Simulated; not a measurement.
Single-point calculation of TaN

System: TaN (6 atoms in the cell).
Method: DFT PBEsol, scalar-relativistic, plane waves, PAW, no spin polarisation.

The structure derives from an entry of the Crystallography Open Database. It belongs to a series of runs on one base structure; here: bulk in the cell of the (1 1 0) plane. Figures and captions count atoms from 1; the log counts them from 0 in places.

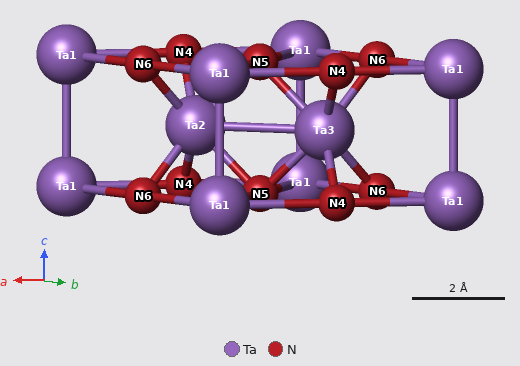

Fig. 1: The structure as given in the input (ball-and-stick view of the cell of the calculation, set on other vectors, seen at an oblique angle; atoms are numbered from 1 in the order of the input). An atom can appear more than once, as a periodic image.

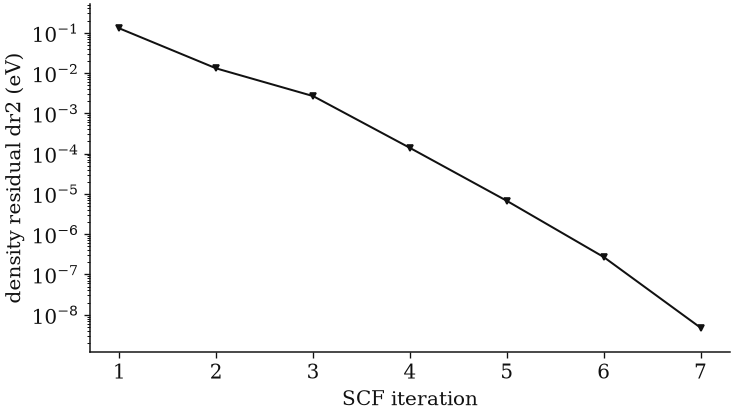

Fig. 2: Convergence of the self-consistent field: density residual dr2 against the SCF iteration. The residual falls at every step.

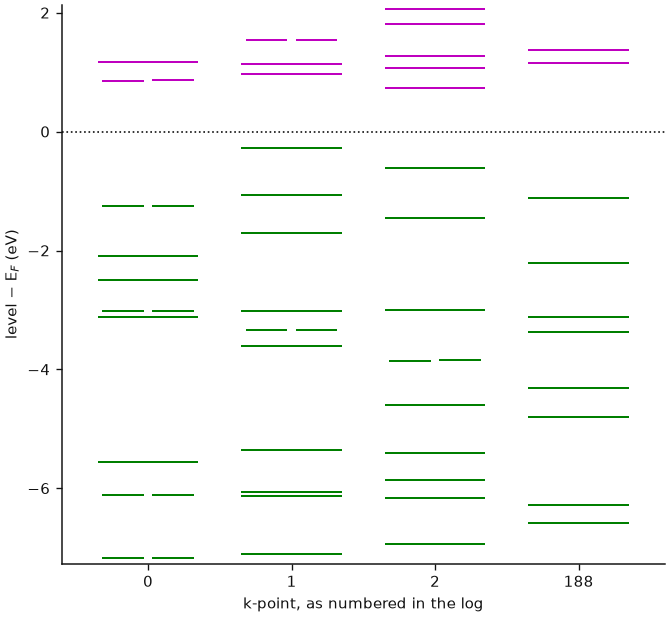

Fig. 3: Kohn–Sham levels near the Fermi level (dotted) at the few k-points that the log prints; levels within 0.02 eV of each other stand side by side. The system is metallic on the full mesh.

The input and output of the run follow.

Input file:
```yaml
crystal:
  lattice:
    - [2.9035873959, 0.0, 0.0]
    - [0.0, 9.0154793236, 0.0]
    - [0.0, 4.5077396618, 2.6025447072]
  atoms:
    - { symbol: Ta, position: [0.0, 0.0, 0.0] }
    - { symbol: Ta, position: [0.5, 0.6666666667, 0.0] }
    - { symbol: Ta, position: [0.5, 0.3333333333, 0.0] }
    - { symbol: "N", position: [0.0, 0.5, 0.5] }
    - { symbol: "N", position: [0.0, 0.5, 0.0] }
    - { symbol: "N", position: [0.0, 0.0, 0.5] }
basis:
  ecutwfc: 420
kpoints:
  mp_grid: { grid: [12, 4, 13] }
hamiltonian:
  xc: pbesol
scf:
  occupations: { method: gaussian, width: 0.1 }
output:
  forces: true
  stress: true
  eigenvalues: true
```

Launched with:
```bash
dft run input.yaml --threads 4 --pin off --max-ram 10240MiB --backend cpu --events-out ev --progress --plain --runs-dir out
```

Log:
```
Warning: crystal.symmetry: narrowed to the stabiliser of the k-point mesh — unitary ops 24 → 4; excluded 20 operations that carry a point of the 12×4×13 mesh (shift [0, 0, 0]) off the mesh (the run samples exactly the mesh kpoints.mp_grid names, as under crystal.symmetry.detect: false, and its converged state has the mesh's symmetry, not the crystal's; ε∞, the Born charges and the force constants of a linear response (`dielectric:` by the response, `phonons.method: dfpt`) are averaged over those of the crystal's operations that the state keeps within a tolerance, where `mesh_tensors`, `unaveraged_element` or `gamma_mean_max_change_ev_ang2` stands beside them; a row that `dielectric.field_direction` solves alone is averaged likewise, with nothing beside; a Γ-centred mesh of equal divisions is mapped onto itself by every operation and keeps the whole group, as does a half-shifted one under kpoints.further_shifts: images)
Engine: dft, x86_64-unknown-linux-gnu
Pseudopotentials: kind: paw
Pseudopotential: Ta, paw, valence charge 13, recommended cutoff 420 eV (normal), Ta.paw
Pseudopotential: N, paw, valence charge 5, recommended cutoff 420 eV (normal), N.paw
Functional definition: PBEsol
  exchange = pbesol_x
  correlation = pbesol_c
Crystal: 6 atoms, lattice volume = 68.127 Å³
Basis set: ecut = 420 eV, 1287 PW (Γ), exchange–correlation on 40×128×72 points (8 copies of the dense FFT grid, shifted against one another)
Bands: 33, of which v1, the nominal top of the filled ones, is band 27 counted from 1 (26 counted from 0)
Symmetry: 4 space group operations
k-points: 189 of 624
Non-local potential: Ta, projectors of the file, l = 0: 3, l = 1: 2, l = 2: 2, l = 3: 1
Non-local potential: N, projectors of the file, l = 0: 2, l = 1: 2, l = 2: 1
PAW form: soft (Blöchl's): semilocal exchange-correlation on the pseudo side does not see the compensation charge
PAW frozen core: Ta, regenerated for the run's functional, and the local potential with it (the file was generated under x = pbe(κ = 0.804, μ = 0.2195149727645171), c = pbe(β = 0.06672455060314922))
PAW frozen core: N, regenerated for the run's functional, and the local potential with it (the file was generated under x = pbe(κ = 0.804, μ = 0.2195149727645171), c = pbe(β = 0.06672455060314922))
PAW one-centre angular grid: Ta, 590 points (default); XC on 64 Gauss nodes
PAW one-centre angular grid: N, 110 points (default); XC on 64 Gauss nodes
Initial density: superposition of atomic densities (neutral atoms: chi_scale 0, normalization atom), corrected by the library's trained network
Initial wavefunctions: pseudopotential atomic-orbital guess
Functional: x = pbesol(κ = 0.804, μ = 0.12345679012345678), c = pbesol(β = 0.046)
SCF iter   1: F=—  HF=-30560.284635 eV  |F-HF|=—  |Δ(HF+E_count)|=         —  Δρ=1.15e-2  dr2=1.28e-1  ethr=1.77e-3  ⟨swp⟩=5.1  Hψ=25367  notcnv=0
preconditioner: auto → Kerker (q_TF=auto, 2.625 Å⁻¹)  [metal: Δε(μ)=0.041 eV  Ē_g=9.243 eV  σ=0.100 eV  W_gap=0.23  n_scr=26 (ndim 8)  ℏωp=24.6 eV  f_vac=0.000  D(μ)=0.86/eV (n_scr^D=6)]
SCF iter   2: F=—  HF=-30560.264577 eV  |F-HF|=—  |Δ(HF+E_count)|=   2.01e-2  Δρ=4.11e-3  dr2=1.30e-2  ethr=2.37e-4  ⟨swp⟩=1.3  Hψ=7833  notcnv=0  defer=5
SCF iter   3: F=—  HF=-30560.262237 eV  |F-HF|=—  |Δ(HF+E_count)|=   2.34e-3  Δρ=1.91e-3  dr2=2.67e-3  ethr=2.41e-5  ⟨swp⟩=2.2  Hψ=7187  notcnv=0  defer=5
SCF iter   4: F=—  HF=-30560.261603 eV  |F-HF|=—  |Δ(HF+E_count)|=   6.34e-4  Δρ=4.68e-4  dr2=1.38e-4  ethr=4.94e-6  ⟨swp⟩=2.0  Hψ=8398  notcnv=0  defer=5
SCF iter   5: F=—  HF=-30560.261568 eV  |F-HF|=—  |Δ(HF+E_count)|=   3.47e-5  Δρ=1.26e-4  dr2=6.70e-6  ethr=2.56e-7  ⟨swp⟩=2.0  Hψ=8778  notcnv=0  defer=5
SCF iter   6: F=—  HF=-30560.261647 eV  |F-HF|=—  |Δ(HF+E_count)|=   7.87e-5  Δρ=1.88e-5  dr2=2.70e-7  ethr=1.24e-8  ⟨swp⟩=2.9  Hψ=10927  notcnv=0  defer=12
SCF iter   7: F=-30560.261647 eV  HF=-30560.261647 eV  |F-HF|=2.46e-9  |Δ(HF+E_count)|=   2.83e-8  Δρ=2.81e-6  dr2=4.75e-9  ethr=1.85e-10  ⟨swp⟩=9.5  Hψ=25153  notcnv=0
SCF 1 converged in 7 iterations: F = -30560.261647 eV  dr2 = 4.75e-9
  greatest PAW one-centre occupation: 1.000 electrons in one spin orbital (limit 2), on the Ta atom at site 2 (counted from 0), in its partial waves of l = 0
SCF converged after 7 iterations
Free energy (F): -30560.261647 eV
Harris-Foulkes:  -30560.261647 eV  (|F-HF|=2.46e-9)
Internal energy: -30560.257970 eV  (E = F + TS)
E sigma→0 (E₀):  -30560.259809 eV
Entropy (-TS):   -0.003677 eV (-0.613 meV/atom)
Fermi energy:    19.355659 eV
--- Per-component energies (eV) ---
  E_band       = -226.507065
  E_kinetic    = 1496.891875
  E_local      = -2083.027194  (includes V_loc(G=0)·N_el)
  E_nonlocal   = 188.720266
  E_hartree    = 709.316500
  E_xc         = -832.411014
  E_vxc        = -843.302699  (∫ρ·V_xc dr)
  E_paw        = -25185.932685  (= ΣΔE_a)
  E_vpaw       = -404.423786  (= ΣTr[D̂ρ^β])
  E_aug_tail   = 0.000874  (compensation charges beyond the density's cutoff)
  E_ewald      = -4854.541827
  E_core_change = 0.725236  (= ΣΔE_core)
  E_smearing   = -0.003677  (= −TS)
  E_closure    = 0.000000  (closes the sum)
  Σ components = -30560.261647   (vs F -30560.261647, Δ=0.00e0)
--- Forces (eV/Å), atoms counted from 1 ---
  atom   1  Ta     0.00000000     0.00000000     0.00000000
  atom   2  Ta     0.00000000    -0.00404261    -0.00917410
  atom   3  Ta     0.00000000     0.00404261     0.00917410
  atom   4  N      0.00000000     0.00000000     0.00000000
  atom   5  N      0.00000000     0.00000000     0.00000000
  atom   6  N      0.00000000     0.00000000     0.00000000
  max |Σ_I F_I| component: 0.00e0 eV/Å
--- Stress (GPa, compression-positive) ---
        0.016819       0.000000       0.000000
        0.000000      -0.010110       0.017598
        0.000000       0.017598       0.011789
  P = ⅓ Tr σ = 0.0062 GPa (0.062 kbar)
--- Band table (eV; the first three rows and the last of 189) ---
  k-point 0: bands = ["-49.7829", "-49.7362", "-49.4565", "-16.7038", "-16.7038", "-16.3224", "-16.3219", "-16.1005", "-16.0000", "-15.9989", "-15.9650", "-15.2332", "1.0072", "4.2560", "4.2564", "9.0971", "12.1804", "12.1811", "13.2349", "13.2352", "13.8044", "16.2386", "16.3449", "16.3450", "16.8677", "17.2601", "18.1001", "18.1003", "20.2159", "20.2164", "20.5216", "21.5440", "21.5442"]
  k-point 1: bands = ["-49.7810", "-49.7380", "-49.4566", "-16.7171", "-16.6976", "-16.3085", "-16.3028", "-16.0951", "-16.0221", "-16.0043", "-15.9702", "-15.2336", "1.1131", "4.0511", "4.2682", "9.3747", "11.8574", "12.2425", "13.2220", "13.3005", "14.0016", "15.7547", "16.0121", "16.0219", "16.3434", "17.6432", "18.2835", "19.0878", "20.3264", "20.4901", "20.8941", "20.8960", "21.6851"]
  k-point 2: bands = ["-49.7760", "-49.7429", "-49.4568", "-16.7405", "-16.6733", "-16.3084", "-16.2576", "-16.0804", "-16.0603", "-16.0156", "-15.9844", "-15.2345", "1.4091", "3.5691", "4.2887", "10.0638", "11.2914", "12.4243", "13.1951", "13.4927", "13.9555", "14.7643", "15.5002", "15.5127", "16.3539", "17.8983", "18.7387", "20.0880", "20.4182", "20.6325", "21.1588", "21.4184", "22.3610"]
  k-point 188: bands = ["-49.7195", "-49.7028", "-49.4181", "-16.9988", "-16.8992", "-16.5671", "-16.4509", "-16.2356", "-16.0953", "-16.0117", "-15.9902", "-15.8717", "3.1959", "3.3232", "3.7756", "10.9201", "11.8356", "11.9490", "12.0206", "12.7740", "13.0810", "14.5544", "15.0456", "15.9925", "16.2410", "17.1419", "18.2326", "20.5075", "20.7355", "22.4129", "22.6882", "22.9785", "23.0575"]
```

Key numbers:

```tsv
quantity	value
outcome	converged
space group (tolerance 0.01 Å)	P6/mmm (191)
electrons treated	54
free energy	−30560.2616 eV
Fermi energy	19.356 eV
gap on the k-point mesh	none (metallic)
pressure	0.01 GPa
largest force (length of the vector)	0.010 eV/Å
hardware	4 threads of Intel Xeon @ 2.90GHz (Ice Lake), 32 GiB of memory available, shared host
wall time	9.1 s (CPU time 33 s)
peak memory	0.66 GiB
```

Remarks:

The program warns: the k-point mesh lowers the symmetry that the run can use. Spin–orbit coupling is left out, which matters for Ta.
